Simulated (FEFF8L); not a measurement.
# LaSe: extended fine structure at the La K edge

LaSe (space group Fm3̄m, No. 225), a = 6.060 Å. The EXAFS of the La atoms was computed with FEFF from the structure: scattering paths within 6.3 Å, amplitude factor 1. Left: the oscillations, weighted by k². Right: the size of their Fourier transform over k from 3 to 14.5 1/Å. Ticks at the foot mark the neighbours' distances.

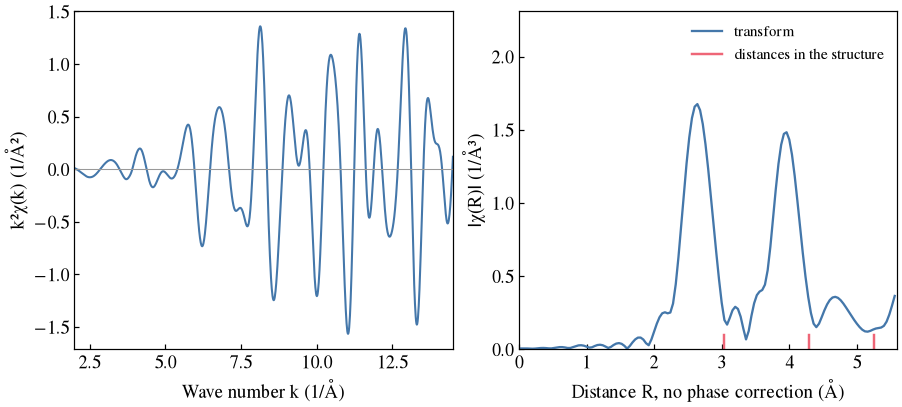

The transform's highest peak stands at 2.63 Å, 0.40 Å short of the nearest shell (six Se at 3.03 Å): without a phase correction peaks appear at too small a distance. Farther out follow 12 La at 4.29 Å and eight Se at 5.25 Å. The curves are for 10 K; the thermal damping follows a Debye model with 180 K, an assumed value. One Debye temperature serves for all pairs, so stiff bonds are damped too much and soft ones too little.

Wall times in the study that this comes from, which may hold more runs than are used here (FEFF8L, LaSe, core hole full), all on 1 thread of Arm Neoverse V1, shared host:

| run | wall time |
| --- | --- |
| EXAFS paths | 0.67 s |
| EXAFS from stored paths | 0.04 s |

Each time is that of one step. Some steps read the files of earlier runs, which need not all be listed here.
